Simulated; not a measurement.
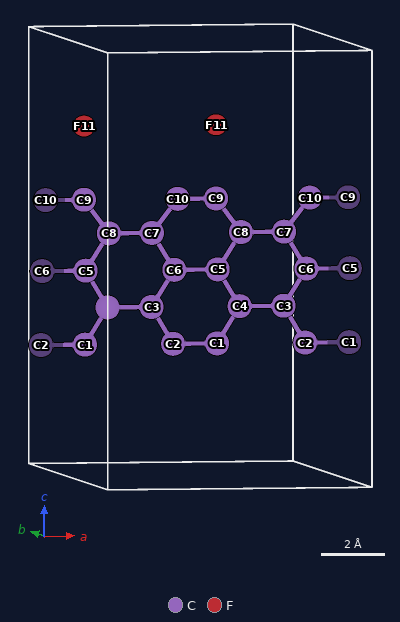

Fig. 1: The input geometry (ball-and-stick view of the 2 repeat of the cell, with the vacuum cut short, seen slightly off an axis; neighbours outside the cell are drawn fainter; atoms are numbered from 1 in the order of the input). An atom can appear more than once, as a periodic image.

## Single-point calculation, with input and output: C₁₀F (part 1 of 3)

C₁₀F (slab, 11 atoms in the cell), computed with DFT PBE, scalar-relativistic, plane waves, PAW, PAW set soft_1, spin-polarised.

The structure derives from a Materials Project entry. Figures and captions count atoms from 1; the log counts them from 0 in places.

### Input
```yaml
crystal:
  lattice:
    - [4.2718357703, 0.0, 0.0]
    - [-2.1359178851, 8.6110540209, 0.0]
    - [0.0, 0.0, 21.7787999308]
  atoms:
    - { symbol: C, position: [0.1564123854, 0.9794914374, 0.183664849] }
    - { symbol: C, position: [0.823079052, 0.9794914374, 0.183664849] }
    - { symbol: C, position: [0.6461581041, 0.9589828748, 0.2397038392] }
    - { symbol: C, position: [0.3128247707, 0.9589828748, 0.2397038392] }
    - { symbol: C, position: [0.1338041524, 0.9383826664, 0.2956575825] }
    - { symbol: C, position: [0.8045778184, 0.9383824657, 0.2956575873] }
    - { symbol: C, position: [0.6222258765, 0.9176683135, 0.3518721991] }
    - { symbol: C, position: [0.2954417587, 0.9176683167, 0.3518721334] }
    - { symbol: C, position: [0.0947391196, 0.8987949362, 0.4030888276] }
    - { symbol: C, position: [0.8040520672, 0.8987942402, 0.4030892409] }
    - { symbol: F, position: [0.0947391196, 0.8987949362, 0.5128285749], spin: 1.0 }
basis:
  ecutwfc: 420
kpoints:
  mp_grid: { grid: [7, 3, 1] }
hamiltonian:
  xc: pbe
  pseudopotentials: { kind: paw, paw: { folder: soft_1 } }
scf:
  occupations: { method: gaussian, width: 0.1 }
output:
  forces: true
  eigenvalues: true
  populations: true
magnetization:
  spin_polarized: true
efield:
  axis: 3
  dipole_correction: true
  ramp_width: 0.04
```

Hardware: 1 thread of Intel Xeon @ 2.50GHz (Skylake/Cascade Lake), 189 GiB of memory available, shared host.

Launch command:
```bash
dft run input.yaml --threads 1 --pin off --max-ram 3072MiB --backend cpu --events-out ev --progress --plain --runs-dir out
```

### Output
```
Engine: dft, x86_64-unknown-linux-gnu
Pseudopotentials: kind: paw
Pseudopotential: C, paw, valence charge 4, recommended cutoff 420 eV (normal), [file]
Pseudopotential: F, paw, valence charge 7, recommended cutoff 420 eV (normal), [file]
Functional definition: PBE
  parameter kappa = 0.804
  parameter beta = 0.06672455060314922
  exchange = pbe_x(kappa = kappa, mu = beta*pi^2/3)
  correlation = pbe_c(beta = beta)
Crystal: 11 atoms, lattice volume = 801.133 Å³
Basis set: ecut = 420 eV, 15631 PW (Γ), exchange–correlation on 60×120×300 points (8 copies of the dense FFT grid, shifted against one another)
Bands: 35, of which v1, the nominal top of the filled ones, is band 24 counted from 1 (23 counted from 0)
Symmetry: 1 space group operations
k-points: 11 of 21 (time reversal used)
Non-local potential: C, projectors of the file, l = 0: 2, l = 1: 2, l = 2: 1
Non-local potential: F, projectors of the file, l = 0: 2, l = 1: 2, l = 2: 1
PAW form: soft (Blöchl's): semilocal exchange-correlation on the pseudo side does not see the compensation charge
PAW one-centre angular grid: C, 110 points (default); XC on 64 Gauss nodes
PAW one-centre angular grid: F, 110 points (default); XC on 64 Gauss nodes
Starting moments: Σ|m| = 1 μB on 1 of 11 sites
Initial wavefunctions: pseudopotential atomic-orbital guess
Functional: x = pbe(κ = 0.804, μ = 0.2195149727645171), c = pbe(β = 0.06672455060314922)
```
